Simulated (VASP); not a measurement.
# Band-edge properties of BaS, part 2 of 8

Wanted: where the band edges of BaS lie, how heavy the carriers are and how strain moves the gap. The start is a cell from a database of measured crystal structures.

VASP 6.6.1, plane waves and PAW; the level of theory is named at each step.

So far, least gap on mesh and path (eV): step 3 (bands on a dense mesh) 2.11.

## (4) Effective masses

Level of this step: PBE; plane waves and PAW (Ba_sv, S) (VASP).

Masses follow from the curvature at each edge; two step lengths test the parabola and the numerical noise.

File INCAR:

```
SYSTEM = BaS
PREC = Accurate
ENCUT = 400
EDIFF = 1E-08
NELM = 100
ISMEAR = 0
SIGMA = 0.02
LREAL = .FALSE.
ALGO = Normal
GGA = PE
NBANDS = 14
LORBIT = 11
LWAVE = .FALSE.
LCHARG = .FALSE.
KPAR = 4
```

File POSCAR:

```
BaS
1.0
    0.0000000000      3.1937500000      3.1937500000
    3.1937500000      0.0000000000      3.1937500000
    3.1937500000      3.1937500000      0.0000000000
Ba S
1 1
Direct
    0.0000000000      0.0000000000      0.0000000000
    0.5000000000      0.5000000000      0.5000000000
```

File KPOINTS:

```
Automatic mesh
0
Gamma
8 8 8
0 0 0
```

File KPOINTS_OPT:

```
points round the band edges
26
Reciprocal
  0.0000000000   0.0000000000   0.0000000000 1
  0.5000000000   0.5000000000   0.0000000000 1
 -0.0000000000  -0.0040664088  -0.0040664088 1
  0.0000000000   0.0040664088   0.0040664088 1
 -0.0040664088   0.0000000000  -0.0040664088 1
  0.0040664088   0.0000000000   0.0040664088 1
 -0.0040664088  -0.0040664088   0.0000000000 1
  0.0040664088   0.0040664088   0.0000000000 1
 -0.0000000000  -0.0152490330  -0.0152490330 1
  0.0000000000   0.0152490330   0.0152490330 1
 -0.0152490330   0.0000000000  -0.0152490330 1
  0.0152490330   0.0000000000   0.0152490330 1
 -0.0152490330  -0.0152490330   0.0000000000 1
  0.0152490330   0.0152490330   0.0000000000 1
  0.5000000000   0.4959335912  -0.0040664088 1
  0.5000000000   0.5040664088   0.0040664088 1
  0.4959335912   0.5000000000  -0.0040664088 1
  0.5040664088   0.5000000000   0.0040664088 1
  0.4959335912   0.4959335912   0.0000000000 1
  0.5040664088   0.5040664088   0.0000000000 1
  0.5000000000   0.4847509670  -0.0152490330 1
  0.5000000000   0.5152490330   0.0152490330 1
  0.4847509670   0.5000000000  -0.0152490330 1
  0.5152490330   0.5000000000   0.0152490330 1
  0.4847509670   0.4847509670   0.0000000000 1
  0.5152490330   0.5152490330   0.0000000000 1
```

Potentials, in the order of the species: Ba_sv and S (PBE family, release 64).

The run is started by

```bash
mpirun -np 4 vasp_std
```

The log of the run:

```text
[... set-up lines as in an earlier step ...]
 entering main loop
       N       E                     dE             d eps       ncg     rms          rms(c)
[... 12 cycles as in an earlier step ...]
DAV:  13    -0.101839297457E+02    0.15241E-06   -0.46535E-07   998   0.413E-03    0.190E-03
DAV:  14    -0.101839297999E+02   -0.54212E-07   -0.47228E-08   992   0.147E-03    0.474E-04
DAV:  15    -0.101839297928E+02    0.71689E-08   -0.12101E-09   580   0.236E-04
   1 F= -.10183930E+02 E0= -.10183930E+02  d E =-.640739E-20
 Start KPOINTS_OPT (optional k-point list driver)
k-point batch [1-26\26]
       N       E                     dE             ncg
DAV:   1    -0.785576420270E+03   -0.74126E+04      728
DAV:   2    -0.284219721310E+04   -0.20566E+04      976
DAV:   3    -0.295503285038E+04   -0.11284E+03      874
DAV:   4    -0.295733701453E+04   -0.23042E+01      932
DAV:   5    -0.295739059560E+04   -0.53581E-01      850
DAV:   6    -0.295739204757E+04   -0.14520E-02      912
DAV:   7    -0.295739209974E+04   -0.52175E-04      884
DAV:   8    -0.295739210175E+04   -0.20069E-05      772
DAV:   9    -0.295739210183E+04   -0.80867E-07      672
DAV:  10    -0.295739210184E+04   -0.27021E-08      556
```

It took 5 s on 4 MPI ranks of Intel Xeon 6975P-C (Granite Rapids), shared host; peak memory 0.7 GiB; 18 s of CPU time.

OUTCAR, selected parts (step 4):

```text
The static configuration has the point symmetry O_h .

 Found     29 irreducible k-points:

   NELECT =      16.0000    total number of electrons

 E-fermi :   1.5754

 k-point     1 :       0.0000    0.0000    0.0000
  band No.  band energies     occupation
    ...
      4      -9.6750      2.00000
      5      -8.9072      2.00000
      6       1.4539      2.00000
      7       1.4539      2.00000
      8       1.4539      2.00000
      9       5.0516      0.00000
     10       5.3222      0.00000
     11       5.3222      0.00000
     12       5.3222      0.00000
     13       6.2489      0.00000
    ...

 k-point     2 :       0.1250    0.0000    0.0000
  band No.  band energies     occupation
    ...
      4      -9.6807      2.00000
      5      -8.5902      2.00000
      6       1.0451      2.00000
      7       1.2437      2.00000
      8       1.2437      2.00000
      9       5.3187      0.00000
     10       5.5556      0.00000
     11       5.5556      0.00000
     12       5.6588      0.00000
     13       6.7034      0.00000
    ...

  Total        0.5818626      0.5818626      0.5818626     -0.0000000      0.0000000     -0.0000000
  in kB       14.3086376     14.3086376     14.3086376     -0.0000000      0.0000000     -0.0000000
  external PRESSURE =      14.3086376 kB  Pullay stress =       0.0000000 kB

 POSITION                                       TOTAL-FORCE (eV/Angst)
 -----------------------------------------------------------------------------------
      0.00000      0.00000      0.00000         0.000000      0.000000      0.000000
      3.19375      3.19375      3.19375        -0.000000     -0.000000     -0.000000
 -----------------------------------------------------------------------------------
    total drift:                               -0.000000      0.000000      0.000000

  FREE ENERGIE OF THE ION-ELECTRON SYSTEM (eV)
  ---------------------------------------------------
  free  energy   TOTEN  =       -10.1839297928 eV

  energy  without entropy=      -10.1839297928  energy(sigma->0) =      -10.18392979

[... 9 parts as in an earlier step ...]

[... 5 further parts left out ...]
```

Numbers from this step:

```
SCF cycles           : 15
bands                : 14
irreducible k-points : 29
Fermi energy         : 1.575 eV
```

Central differences; holes have negative curvature. Effective masses along the Cartesian axes:

```
edge  band from the gap  direction  step (Å⁻¹)  mass (electron masses)
 VBM                 -1          x       0.008                  -2.307
 VBM                 -2          x       0.008                  -2.308
 VBM                 -3          x       0.008                 -0.2122
 VBM                 -1          y       0.008                  -2.307
 VBM                 -2          y       0.008                  -2.308
 VBM                 -3          y       0.008                 -0.2122
 VBM                 -1          z       0.008                  -2.307
 VBM                 -2          z       0.008                  -2.308
 VBM                 -3          z       0.008                 -0.2122
 VBM                 -1          x        0.03                  -2.317
 VBM                 -2          x        0.03                  -2.318
 VBM                 -3          x        0.03                 -0.2138
 VBM                 -1          y        0.03                  -2.317
 VBM                 -2          y        0.03                  -2.318
 VBM                 -3          y        0.03                 -0.2138
 VBM                 -1          z        0.03                  -2.317
 VBM                 -2          z        0.03                  -2.318
 VBM                 -3          z        0.03                 -0.2138
 CBM                  1          x       0.008                  0.3152
 CBM                  1          y       0.008                  0.3152
 CBM                  1          z       0.008                   1.258
 CBM                  1          x        0.03                  0.3158
 CBM                  1          y        0.03                  0.3158
 CBM                  1          z        0.03                   1.259
```

The run ends at a pressure of 1.43 GPa.

## (5) Bands with spin-orbit coupling

This step: PBE, spin-orbit coupling; plane waves and PAW (Ba_sv, S) (VASP 6.6.1).

Spin-orbit coupling can split and shift the band edges, more so for heavy elements, so the bands are solved again with spinors.

File INCAR:

```
SYSTEM = BaS
PREC = Accurate
ENCUT = 400
EDIFF = 1E-06
NELM = 100
ISMEAR = 0
SIGMA = 0.02
LREAL = .FALSE.
ALGO = Normal
GGA = PE
LNONCOLLINEAR = .TRUE.
MAGMOM = 0 0 0 0 0 0
NBANDS = 28
GGA_COMPAT = .FALSE.
LASPH = .TRUE.
LSORBIT = .TRUE.
LORBIT = 11
LWAVE = .FALSE.
LCHARG = .FALSE.
KPAR = 4
ISIF = 2
```

POSCAR is that of step 4.

KPOINTS is that of step 4.

File KPOINTS_OPT:

```
Line mode
16
Line-mode
Reciprocal
  0.00000000   0.00000000   0.00000000 GAMMA
  0.50000000   0.00000000   0.50000000 X

  0.50000000   0.00000000   0.50000000 X
  0.50000000   0.25000000   0.75000000 W

  0.50000000   0.25000000   0.75000000 W
  0.37500000   0.37500000   0.75000000 K

  0.37500000   0.37500000   0.75000000 K
  0.00000000   0.00000000   0.00000000 GAMMA

  0.00000000   0.00000000   0.00000000 GAMMA
  0.50000000   0.50000000   0.50000000 L

  0.50000000   0.50000000   0.50000000 L
  0.62500000   0.25000000   0.62500000 U

  0.62500000   0.25000000   0.62500000 U
  0.50000000   0.25000000   0.75000000 W

  0.50000000   0.25000000   0.75000000 W
  0.50000000   0.50000000   0.50000000 L

  0.50000000   0.50000000   0.50000000 L
  0.37500000   0.37500000   0.75000000 K

  0.62500000   0.25000000   0.62500000 U
  0.50000000   0.00000000   0.50000000 X
```

The run is started by

```bash
mpirun -np 4 vasp_ncl
```

The log of the run:

```text
[... set-up lines as in an earlier step ...]
 entering main loop
       N       E                     dE             d eps       ncg     rms          rms(c)
DAV:   1     0.825103094232E+02    0.82510E+02   -0.57857E+03  1624   0.804E+02
DAV:   2    -0.516558403743E+01   -0.87676E+02   -0.81402E+02  2176   0.178E+02
DAV:   3    -0.107172354672E+02   -0.55517E+01   -0.55060E+01  2264   0.450E+01
DAV:   4    -0.108601086751E+02   -0.14287E+00   -0.14271E+00  2340   0.659E+00
DAV:   5    -0.108614570789E+02   -0.13484E-02   -0.13482E-02  2120   0.597E-01    0.480E+00
DAV:   6    -0.103588202292E+02    0.50264E+00   -0.77508E-01  2060   0.573E+00    0.355E+00
DAV:   7    -0.103646539739E+02   -0.58337E-02   -0.26636E-01  2048   0.287E+00    0.181E+00
DAV:   8    -0.103780316598E+02   -0.13378E-01   -0.32422E-02  1784   0.121E+00    0.451E-01
DAV:   9    -0.103784923654E+02   -0.46071E-03   -0.59749E-03  2008   0.598E-01    0.226E-01
DAV:  10    -0.103789259531E+02   -0.43359E-03   -0.14045E-03  2008   0.198E-01    0.977E-02
DAV:  11    -0.103792435251E+02   -0.31757E-03   -0.25807E-04  1756   0.103E-01    0.322E-02
DAV:  12    -0.103793012332E+02   -0.57708E-04   -0.72323E-05  1868   0.553E-02    0.132E-02
DAV:  13    -0.103793036420E+02   -0.24088E-05   -0.30598E-06  2048   0.123E-02    0.471E-03
DAV:  14    -0.103793039163E+02   -0.27431E-06   -0.92323E-07  1528   0.617E-03
   1 F= -.10379304E+02 E0= -.10379304E+02  d E =-.231032E-40  mag=     0.0000     0.0000     0.0000
 Start KPOINTS_OPT (optional k-point list driver)
k-point batch [1-29\160]
       N       E                     dE             ncg
DAV:   1    -0.894587285712E+03   -0.96503E+04     1624
DAV:   2    -0.331928933323E+04   -0.24247E+04     2212
DAV:   3    -0.346954073022E+04   -0.15025E+03     2132
DAV:   4    -0.347334664197E+04   -0.38059E+01     2444
DAV:   5    -0.347338956349E+04   -0.42922E-01     2044
DAV:   6    -0.347339070691E+04   -0.11434E-02     2204
DAV:   7    -0.347339073844E+04   -0.31530E-04     1904
DAV:   8    -0.347339073968E+04   -0.12419E-05     1512
DAV:   9    -0.347339073974E+04   -0.59951E-07     1280
[...]
k-point batch [146-160\160]
       N       E                     dE             ncg
DAV:   1     0.521145530647E+04   -0.70454E+04      840
DAV:   2     0.398272306991E+04   -0.12287E+04     1176
DAV:   3     0.391188548324E+04   -0.70838E+02     1096
DAV:   4     0.391027969847E+04   -0.16058E+01     1240
DAV:   5     0.391024787159E+04   -0.31827E-01     1052
DAV:   6     0.391024680704E+04   -0.10645E-02     1176
DAV:   7     0.391024676923E+04   -0.37813E-04     1004
DAV:   8     0.391024676769E+04   -0.15424E-05      976
DAV:   9     0.391024676763E+04   -0.60423E-07      716
```

The job ended after 46 s (4 MPI ranks; peak memory 1.2 GiB; 3 min of CPU time).

From OUTCAR (step 5):

```text
   k-points           NKPTS =     29   k-points in BZ     NKDIM =     29   number of bands    NBANDS=     28

   NELECT =      16.0000    total number of electrons

 E-fermi :   1.6847

 k-point     1 :       0.0000    0.0000    0.0000
  band No.  band energies     occupation
    ...
     12       1.3587      1.00000
     13       1.5019      1.00000
     14       1.5019      1.00000
     15       1.5019      1.00000
     16       1.5019      1.00000
     17       5.0500      0.00000
     18       5.0500      0.00000
     19       5.2948      0.00000
     20       5.2948      0.00000
     21       5.2948      0.00000
    ...

  Total        0.5754999      0.5754999      0.5754999      0.0000000     -0.0000000     -0.0000000
  in kB       14.1521711     14.1521711     14.1521711      0.0000000     -0.0000000     -0.0000000
  external PRESSURE =      14.1521711 kB  Pullay stress =       0.0000000 kB

 POSITION                                       TOTAL-FORCE (eV/Angst)
 -----------------------------------------------------------------------------------
      0.00000      0.00000      0.00000        -0.000000     -0.000000     -0.000000
      3.19375      3.19375      3.19375         0.000000      0.000000      0.000000
 -----------------------------------------------------------------------------------
    total drift:                                0.000000      0.000000      0.000000

  FREE ENERGIE OF THE ION-ELECTRON SYSTEM (eV)
  ---------------------------------------------------
  free  energy   TOTEN  =       -10.3793039163 eV

  energy  without entropy=      -10.3793039163  energy(sigma->0) =      -10.37930392

 Spin-Orbit-Coupling matrix elements
 Ion:    1  E_soc:     -0.3889619
 Ion:    2  E_soc:     -0.0023875

 magnetization (x)
# of ion       s       p       d       tot
------------------------------------------
    1        0.000   0.000  -0.000   0.000
    2        0.000  -0.000   0.000  -0.000
--------------------------------------------------
tot          0.000  -0.000  -0.000   0.000

 magnetization (y)
# of ion       s       p       d       tot
------------------------------------------
    1        0.000   0.000   0.000   0.000
    2        0.000   0.000   0.000   0.000
--------------------------------------------------
tot          0.000   0.000   0.000   0.000

 magnetization (z)
# of ion       s       p       d       tot
------------------------------------------
    1        0.000  -0.000   0.000   0.000
    2        0.000   0.000   0.000   0.000
--------------------------------------------------
tot          0.000   0.000   0.000   0.000

[... 7 parts as in an earlier step ...]

[... 9 further parts left out ...]
```

LASPH is switched on together with spin-orbit coupling, so the change from the scalar run holds both.

This step gave:

| Item | Value |
| --- | --- |
| SCF cycles | 14 |
| bands | 28 |
| free energy (TOTEN) | -10.38 eV |
| Fermi energy | 1.685 eV |
| pressure | 1.415 GPa |
| least gap on mesh and path | 2.056 eV |
| least direct gap on mesh and path | 2.154 eV |

The spin moment in the PAW sphere vanishes on all atoms.

On-site spin-orbit energy by atom:

```csv
atom,on-site spin-orbit energy (eV)
Ba1,-0.389
S2,-0.002
```

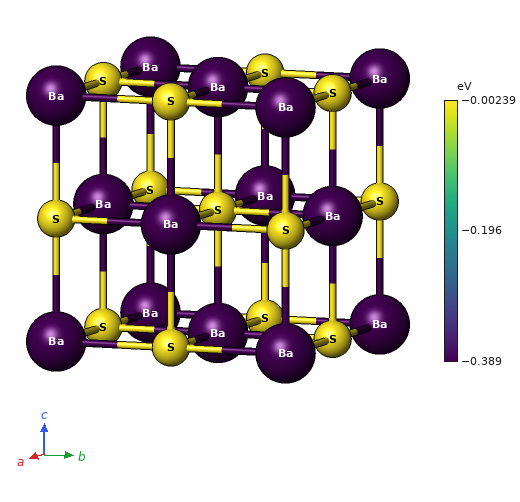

Atoms coloured by on-site spin-orbit energy. Some periodic images of atoms are drawn too.

Electronic bands along the path, in eV, zero at the valence-band top; v1 is the highest filled band, c1 the lowest empty one:

| point | v4 | v3 | v2 | v1 | c1 | c2 | c3 | c4 |
| --- | --- | --- | --- | --- | --- | --- | --- | --- |
| Γ | 0.00 | 0.00 | 0.00 | 0.00 | 3.55 | 3.55 | 3.79 | 3.79 |
| X | -0.24 | -0.24 | -0.10 | -0.10 | 2.06 | 2.06 | 5.88 | 5.88 |
| W | -0.61 | -0.61 | -0.46 | -0.46 | 4.22 | 4.22 | 4.25 | 4.25 |
| K | -0.66 | -0.66 | -0.57 | -0.57 | 3.24 | 3.24 | 5.91 | 5.91 |
| Γ | 0.00 | 0.00 | 0.00 | 0.00 | 3.55 | 3.55 | 3.79 | 3.79 |
| L | -1.15 | -1.15 | -1.12 | -1.12 | 5.49 | 5.49 | 5.63 | 5.63 |
| U | -0.66 | -0.66 | -0.57 | -0.57 | 3.24 | 3.24 | 5.91 | 5.91 |
| W | -0.61 | -0.61 | -0.46 | -0.46 | 4.22 | 4.22 | 4.25 | 4.25 |
| L | -1.15 | -1.15 | -1.12 | -1.12 | 5.49 | 5.49 | 5.63 | 5.63 |
| K | -0.66 | -0.66 | -0.57 | -0.57 | 3.24 | 3.24 | 5.91 | 5.91 |
| jump to U | -0.66 | -0.66 | -0.57 | -0.57 | 3.24 | 3.24 | 5.91 | 5.91 |
| X | -0.24 | -0.24 | -0.10 | -0.10 | 2.06 | 2.06 | 5.88 | 5.88 |

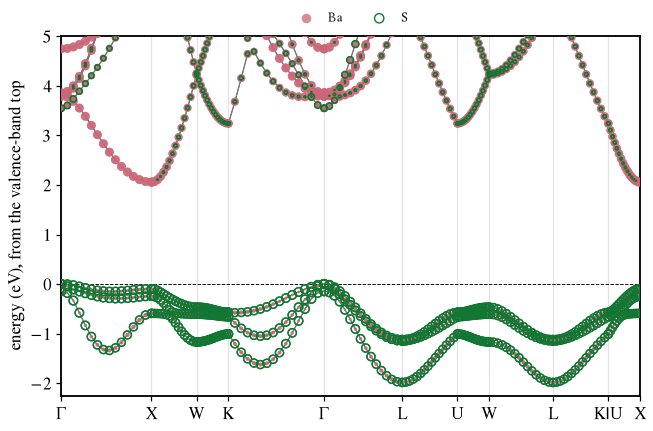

Electronic bands along the path; dots are coloured as in the legend, and their area grows with the weight.

[end of part 2 of 8]

[Lines on the potential files, build, host, timing and source positions are cut from VASP's logs without a mark.]

[Logs are printed without paths, hosts, clocks, repeated set-up lines and the standing remarks that a program may print on its own settings, such as how far it seeks lower states.]

[Hosts, paths, dates, database ids (printed as entryN), source tags and the programs' standing remarks are cut or masked in the printed files.]

[In band tables of VASP the shares of atoms and orbitals are scaled to a sum of 1 inside the atoms' spheres.]
